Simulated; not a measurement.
# Al (Fm-3m) as a conductor: channels at the Fermi level

Wanted: the ballistic conductance of Al (Fm-3m) along low-index directions, as a figure of merit for narrow wires.

Main program and level: unnamed code; unnamed-code plane-wave DFT, PBE, JTH PAW files; ballistic transport by layer matching (Landauer), zero bias.

## (1) The starting structure

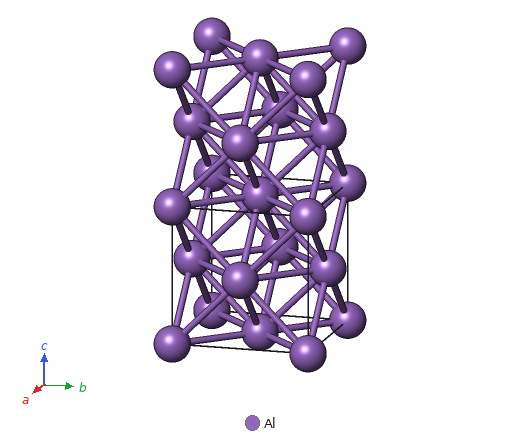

Start, viewed slightly off an axis; aluminium purple. 1×1×2 cells are drawn. This picture shows the conventional cell, with its axes. Some periodic images of atoms are drawn too.

## (2) Ground state

A single point of the primitive cell comes first: the pressure and the density of states show where the cell and the Fermi level stand, and the states by energy give velocity sums over the whole Fermi surface.

input.yaml reads:

```yaml
crystal:
  lattice:
    - [0.0, 2.024805, 2.024805]
    - [2.024805, 0.0, 2.024805]
    - [2.024805, 2.024805, 0.0]
  atoms:
    - { symbol: Al, position: [0.0, 0.0, 0.0] }
hamiltonian:
  xc: pbe
  pseudopotentials: { kind: paw, source: jth }
scf:
  occupations: { method: fermi_dirac, width: 0.1 }
kpoints:
  mp_grid: { grid: [17, 17, 17] }
output:
  states_by_energy: { minimum_broadening: 0.025 }
  dos: { projected: false, e_range: [-8, 6], de: 0.05 }
  forces: true
  stress: true
  write_potential: true
  write_density: true
  volumetric_format: npy
  elf: true
```

On the command line:

```
$ dft run input.yaml --threads 2 --pin off --max-ram 4096MiB --backend cpu --events-out ev --progress --plain --runs-dir out
```

Numbers of over 12 decimals in the logs are rounded to 6 here.

Log:

```text
Warning: <dir> the checks of this Al dataset prove no rule for summing its radial tables, as where they were carried onto another mesh than they were made on, and Gregory's rule is taken, under which a leading mesh point left out moves its sums only by what lay on the interval it spanned. That does not make them correct, and they differ from Quantum ESPRESSO's on this file; a re-export a fraction of a mesh step off can move them. hamiltonian.pseudopotentials.radial_quadrature: simpson_from_first_knot sums it by `pw.x`'s rule; on a PAW file no value gives `pw.x`'s numbers. What more to know: hamiltonian.pseudopotentials.radial_quadrature, in the input reference
Engine: dft, aarch64-unknown-linux-gnu
Pseudopotentials: kind: paw
Pseudopotential: Al, paw, valence charge 3, recommended cutoff 570 eV (normal), Al.paw
Functional definition: PBE
  parameter kappa = 0.804
  parameter beta = 0.066725
  exchange = pbe_x(kappa = kappa, mu = beta*pi^2/3)
  correlation = pbe_c(beta = beta)
Crystal: 1 atoms, lattice volume = 16.603 Å³
Basis set: ecut = 570 eV, 531 PW (Γ), exchange–correlation on 48×48×48 points (8 copies of the dense FFT grid, shifted against one another)
Bands: 6, of which v1, the nominal top of the filled ones, is band 2 counted from 1 (1 counted from 0)
Symmetry: 48 space group operations
Space group: Fm-3m (ITA 225), of the structure as read, at distance tolerance 2.6e-5 Å
k-points: 165 of 4913
Non-local potential: Al, projectors of the file, l = 0: 2, l = 1: 2
PAW form: soft (Blöchl's): semilocal exchange-correlation on the pseudo side does not see the compensation charge
PAW one-centre angular grid: Al, 110 points (default); XC on 64 Gauss nodes
Initial density: superposition of atomic densities (chi_scale 0.1, normalization cell)
Initial wavefunctions: pseudopotential atomic-orbital guess
Functional: x = pbe(κ = 0.804, μ = 0.219515), c = pbe(β = 0.066725)
SCF iter   1: F=—  HF=-537.471773 eV  |F-HF|=—  |Δ(HF+E_count)|=         —  Δρ=2.17e-2  dr2=7.51e-2  ethr=3.10e-3  ⟨swp⟩=6.4  Hψ=11388  notcnv=0
preconditioner: auto → none  [metal: Δε(μ)=0.032 eV  Ē_g=13.194 eV  σ=0.100 eV  W_gap=0.08  n_scr=0 (ndim 8)  ℏωp=15.8 eV  f_vac=0.003  D(μ)=0.39/eV (n_scr^D=0)]
SCF iter   2: F=—  HF=-537.459858 eV  |F-HF|=—  |Δ(HF+E_count)|=   1.19e-2  Δρ=1.04e-2  dr2=1.71e-2  ethr=2.50e-3  ⟨swp⟩=1.0  Hψ=2315  notcnv=0
SCF iter   3: F=—  HF=-537.456145 eV  |F-HF|=—  |Δ(HF+E_count)|=   3.71e-3  Δρ=2.26e-4  dr2=8.40e-6  ethr=5.72e-4  ⟨swp⟩=1.0  Hψ=946  notcnv=0  defer=1
SCF iter   4: F=—  HF=-537.456127 eV  |F-HF|=—  |Δ(HF+E_count)|=   1.73e-5  Δρ=8.81e-5  dr2=1.36e-6  ethr=3.33e-9  ⟨swp⟩=14.7  Hψ=9340  notcnv=0
SCF iter   5: F=—  HF=-537.456127 eV  |F-HF|=—  |Δ(HF+E_count)|=   4.78e-7  Δρ=3.23e-5  dr2=1.83e-7  ethr=4.52e-8  ⟨swp⟩=1.0  Hψ=944  notcnv=0
SCF iter   6: F=-537.456127 eV  HF=-537.456127 eV  |F-HF|=5.60e-9  |Δ(HF+E_count)|=   8.34e-8  Δρ=7.53e-6  dr2=1.02e-8  ethr=3.33e-9  ⟨swp⟩=8.0  Hψ=3656  notcnv=0
SCF 1 converged in 6 iterations: F = -537.456127 eV  dr2 = 1.02e-8
  greatest PAW one-centre occupation: 0.202 electrons in one spin orbital (limit 2), on the Al atom at site 0 (counted from 0), in its partial waves of l = 0
NSCF: frozen V_eff on 8 k-points
SCF converged after 6 iterations
Free energy (F): -537.456127 eV
Harris-Foulkes:  -537.456127 eV  (|F-HF|=5.60e-9)
Internal energy: -537.443497 eV  (E = F + TS)
E sigma→0 (E₀):  -537.449812 eV
Entropy (-TS):   -0.012630 eV (-12.630 meV/atom)
Fermi energy:    7.864023 eV
--- Per-component energies (eV) ---
  E_band       = 10.394952
  E_kinetic    = 22.445971
  E_local      = 4.953336  (includes V_loc(G=0)·N_el)
  E_nonlocal   = 15.346955
  E_hartree    = 0.111603
  E_xc         = -29.088727
  E_vxc        = -29.956627  (∫ρ·V_xc dr)
  E_paw        = -477.849589  (= ΣΔE_a)
  E_vpaw       = -2.617921  (= ΣTr[D̂ρ^β])
  E_aug_tail   = 0.000006  (compensation charges beyond the density's cutoff)
  E_ewald      = -73.363052
  E_smearing   = -0.012630  (= −TS)
  E_closure    = 0.000000  (closes the sum)
  Σ components = -537.456127   (vs F -537.456127, Δ=0.00e0)
--- Forces (eV/Å), atoms counted from 1 ---
  atom   1  Al     0.00000000     0.00000000    -0.00000000
  max |Σ_I F_I| component: 7.45e-33 eV/Å
--- Stress (GPa, compression-positive) ---
       -0.603147      -0.000000       0.000000
       -0.000000      -0.603147      -0.000000
        0.000000      -0.000000      -0.603147
  P = ⅓ Tr σ = -0.6031 GPa (-6.031 kbar)
--- Band table (eV; the first three rows and the last of 165) ---
  k-point 0: bands = ["-3.2216", "20.4584", "20.4584", "20.4584", "21.8821", "21.8821"]
  k-point 1: bands = ["-3.1279", "18.8083", "20.1076", "20.1076", "22.3776", "22.3776"]
  k-point 2: bands = ["-2.8473", "16.4547", "19.5625", "19.5625", "22.5338", "23.3132"]
  k-point 164: bands = ["6.2956", "7.3141", "8.3993", "9.1945", "22.9493", "23.6564"]
```

The job ended after 28 s (2 threads of Arm Neoverse V2, shared host; peak memory 0.61 GiB; 56 s of CPU time).

The column dr2 measures how far the density is from self-consistency, as an energy; F and HF (Harris–Foulkes) agree once it is small.

This step gave:

```
free energy             : -537.4561 eV
energy at zero smearing : -537.4498 eV
Fermi energy            : 7.864 eV
pressure                : -0.6031 GPa
```

The density of states has structure finer than the step of the table below, so its rows give means over 1 eV, whole bins alone (the curve runs from -8 to 6 eV). Peaks (eV: height): -4.8: 0.348, -3.5: 0.399, -3.0: 0.411, -1.6: 0.380, -0.6: 0.459, 5.6: 0.623.

Cut short of the highest computed levels, where the bands run out. Table of density of states by energy, zero at the Fermi level; means over each step:

```csv
energy (eV),density of states (states/eV a cell)
-7,0.242
-6,0.273
-5,0.316
-4,0.322
-3,0.375
-2,0.351
-1,0.398
0,0.380
1,0.436
2,0.442
3,0.471
4,0.494
5,0.547
```

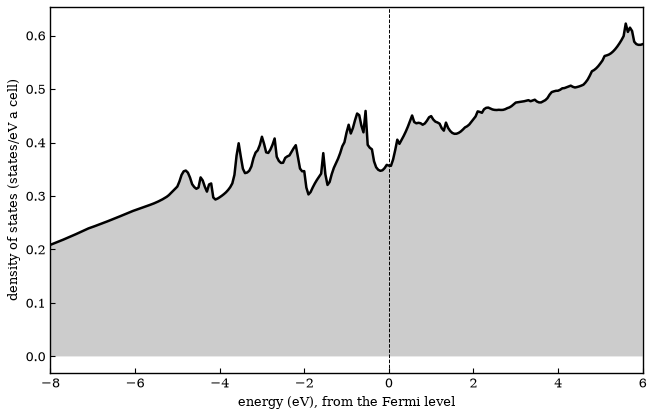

Density of states, plotted against energy.

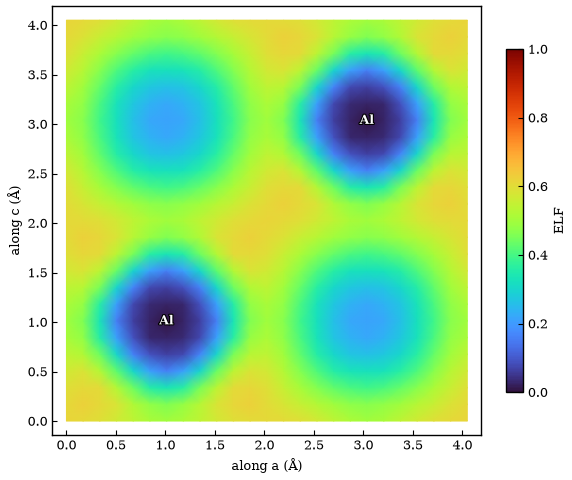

ELF in the ac plane of the conventional cell at fractional y = 0.000, with atoms of Al within 0.2 Å of it. It is the smooth field of the valence electrons, not physical close to the nuclei. The map starts off the cell's origin, so that atoms lie inside it.

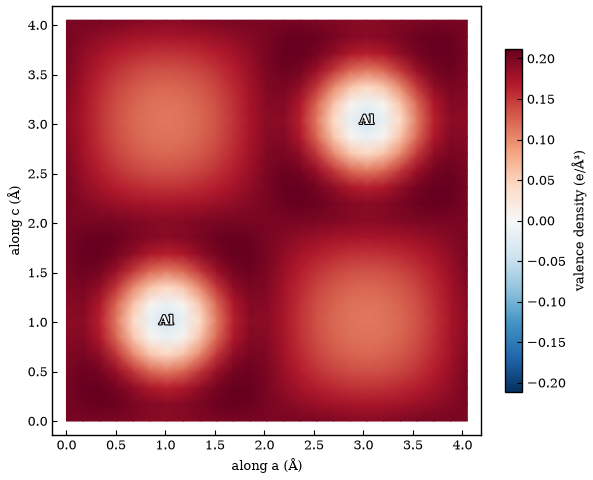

Valence density in the ac plane of the conventional cell at fractional y = 0.000, with atoms of Al within 0.2 Å of it. It is the smooth field of the valence electrons, not physical close to the nuclei. The map starts off the cell's origin, so that atoms lie inside it.

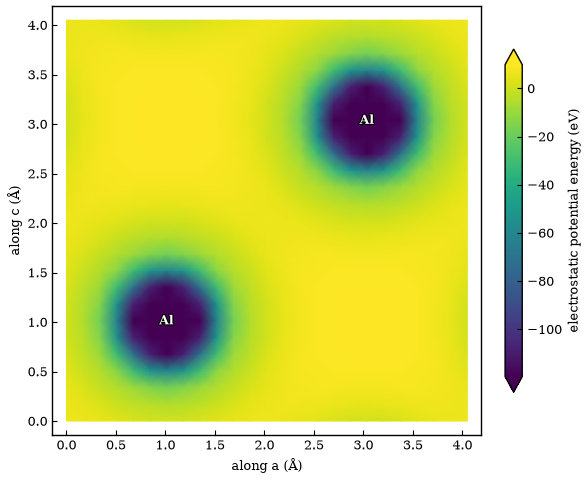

Electrostatic potential energy in the ac plane of the conventional cell at fractional y = 0.000, with atoms of Al within 0.2 Å of it. With pseudopotentials it is smooth inside the atoms' cores, unlike the true potential. The map starts off the cell's origin, so that atoms lie inside it.

The pressure of -0.60 GPa shows that this functional would shrink the cell, by an amount that the stiffness sets; the lattice is kept as given.

## (3) Current along the normal of (100)

System of this step: Al. It takes space group Fm-3m (No. 225, cubic). The conventional cell has a = 4.050 Å, b = 4.050 Å, c = 4.050 Å, α = 90.00°, β = 90.00°, γ = 90.00°. Nearest to Al lie 12 Al at 2.86 Å. built on the (1 0 0) plane.

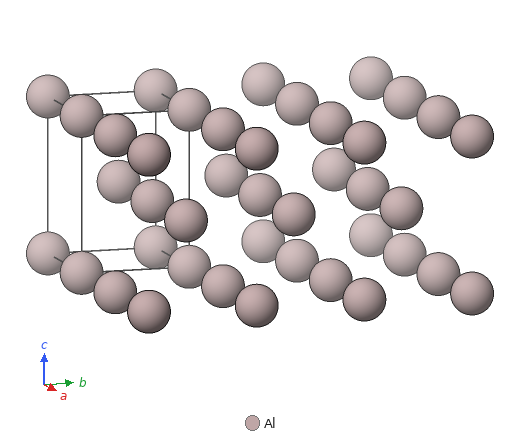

The cell of this step (aluminium light grey). 3×3×1 cells are drawn. Some periodic images of atoms are drawn too.

input.yaml, the sections that differ from step 2:

```yaml
crystal:
  lattice:
    - [2.8635066922, 0.0, 0.0]
    - [0.0, 2.8635066922, 0.0]
    - [0.0, 0.0, 4.04961]
  atoms:
    - { symbol: Al, position: [0.0, 0.0, 0.0] }
    - { symbol: Al, position: [0.5, 0.5, 0.5] }
kpoints:
  mp_grid: { grid: [14, 14, 10] }
output:
  transmission:
    leads: [[0, 0]]
    kmesh: [28, 28]
    e_range: [-0.27, 0.27]
    de: 0.036
# hamiltonian, scf: as in step 2
```

Log:

```text
[...]
Crystal: 2 atoms, lattice volume = 33.205 Å³
Basis set: ecut = 570 eV, 1055 PW (Γ)
Bands: 7, of which v1, the nominal top of the filled ones, is band 3 counted from 1 (2 counted from 0)
Symmetry: 32 space group operations
[...]
k-points: 216 of 1960
[...]
SCF iter   1: F=—  HF=-1074.936012 eV  |F-HF|=—  |Δ(HF+E_count)|=         —  Δρ=2.18e-2  dr2=1.52e-1  ethr=3.10e-3  ⟨swp⟩=8.4  Hψ=19455  notcnv=0
[...]
SCF iter   6: F=-1074.903543 eV  HF=-1074.903543 eV  |F-HF|=4.24e-10  |Δ(HF+E_count)|=   4.91e-8  Δρ=1.73e-6  dr2=1.06e-9  ethr=1.67e-9  ⟨swp⟩=4.6  Hψ=9032  notcnv=0
SCF 1 converged in 6 iterations: F = -1074.903543 eV  dr2 = 1.06e-9
[...]
transmission: 96 of 960 steps passed
transmission: 192 of 960 steps passed
[...]
transmission: 960 of 960 steps passed
SCF converged after 6 iterations
Free energy (F): -1074.903543 eV
[...]
Internal energy: -1074.875434 eV  (E = F + TS)
E sigma→0 (E₀):  -1074.889488 eV
Entropy (-TS):   -0.028109 eV (-14.055 meV/atom)
Fermi energy:    7.882324 eV
[...]
--- Band table (eV; the first three rows and the last of 216) ---
[...]
--- Transmission ---
  basis      : 97 plane waves across, 8 finite elements along
  points     : 120, standing for a mesh of 28 x 28
  filling    : by the input's occupations and mesh, since the crystals that have channels conduct as metals do. If one of these is a semiconductor, that mesh has misplaced its level
  energies   : 16 from -0.270000 to 0.270000 eV about the Fermi level, 0.036000 eV apart; the leads are filled to 0.000000 eV, and channels, transmission and decay are at 0.018000 eV
  crystal 0  : Al2, at the sites [0, 0], period 4.0496 Å: whole cells are its period
    offset         : up to 0.0000 Å between an atom of the period and one for which it stands
    filled         : 6.3 meV over the level at which it is neutral
    channels       : 1.613520e0 a spin
    conductance    : 1.5347e15 S/m² at 300 K; may be off by some 0.0 % by where its bands' edges are placed, 4.9 % from the k-mesh, 0.1 % from the distance to neutral
    slowest decay  : 0.0173 /Å at (0.5000, 0.4286)
```

Wall time 1.9 min (2 threads); peak memory 0.33 GiB.

Numbers from this step:

```yaml
free_energy: -1074.9035 eV
energy_at_zero_smearing: -1074.8895 eV
fermi_energy: 7.882 eV
cell_area: 8.200 Å²
ballistic_conductance_of_the_lead: 1.53e15 S/m²
estimated_errors_of_the_lead_s_conductance: 0, 4.9, 0.1 % (band edges, k-mesh, distance from neutral)
lead_conductance_per_cell: 1.624 G₀
```

Per spin. The open channels, zone mean, lead by energy, zero at the Fermi level:

```csv
energy (eV),"open channels, zone mean, lead"
-0.270,1.54
-0.234,1.58
-0.198,1.57
-0.162,1.56
-0.126,1.58
-0.090,1.63
-0.054,1.62
-0.018,1.62
0.018,1.61
0.054,1.62
0.090,1.71
0.126,1.70
0.162,1.70
0.198,1.72
0.234,1.70
0.270,1.70
```

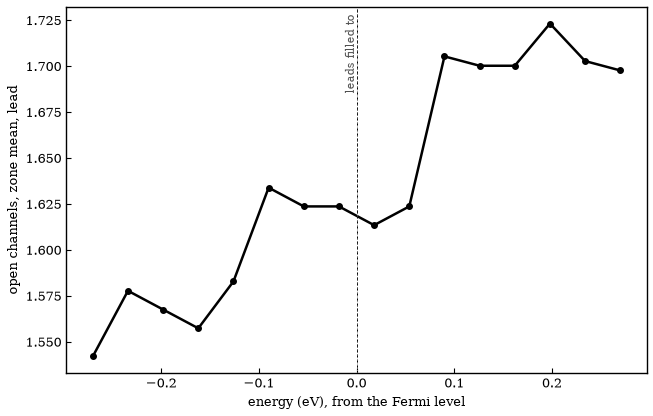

Open channels, zone mean, lead against energy.

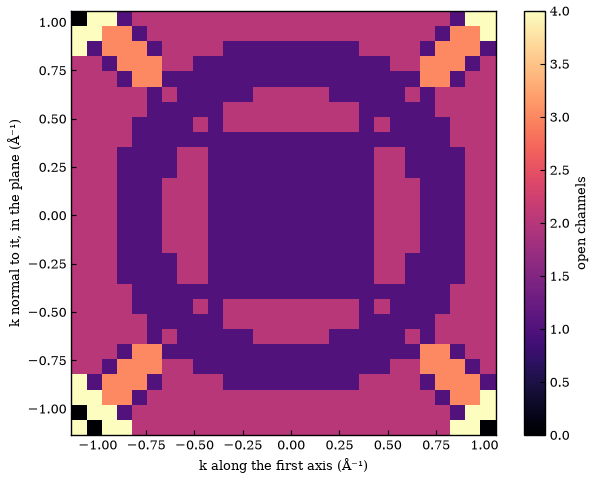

Open channels over k1 and k2. At -0.0180 eV from the Fermi level (the log's summary may quote the solved energy on the other side of it).

K parallel (0, 0); listed up to 1.5 Å⁻¹. The Im kz of the slowest decaying states by energy, zero at the Fermi level:

```csv
energy (eV),decay 1 (Å⁻¹),decay 2 (Å⁻¹),decay 3 (Å⁻¹)
-0.270,1.22,1.36,-
-0.234,1.21,1.36,-
-0.198,1.21,1.35,-
-0.162,1.20,1.35,-
-0.126,1.20,1.34,-
-0.090,1.20,1.34,-
-0.054,1.19,1.33,1.50
-0.018,1.19,1.33,1.50
0.018,1.18,1.33,1.49
0.054,1.18,1.32,1.49
0.090,1.18,1.32,1.49
0.126,1.17,1.31,1.49
0.162,1.17,1.31,1.48
0.198,1.16,1.30,1.48
0.234,1.16,1.30,1.48
0.270,1.16,1.29,1.47
```

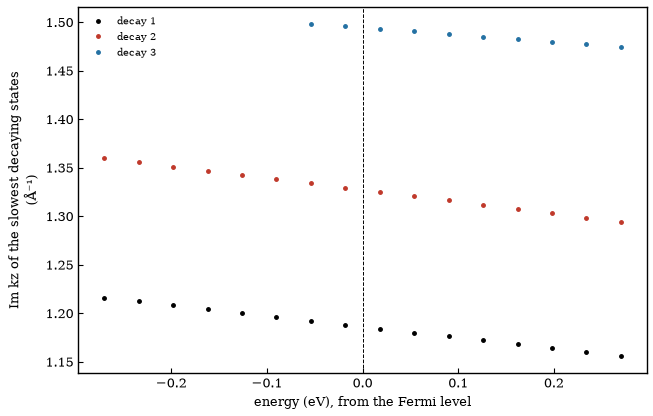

Im kz of the slowest decaying states against energy.

The program's largest error estimate for it is 4.9 %, from the k-mesh.

By hand: G/A = G0 N/A = 7.748×10⁻⁵ S × 1.624 / 8.200×10⁻²⁰ m² = 1.53×10¹⁵ S/m², with N the thermal mean of the channels per spin.

(Continued in part 2 of 2.)

[Logs are printed without paths, hosts, clocks, repeated set-up lines and the standing remarks that a program may print on its own settings, such as how far it seeks lower states.]

[Hosts, paths, dates, database ids (printed as entryN), source tags and the programs' standing remarks are cut or masked in the printed files.]
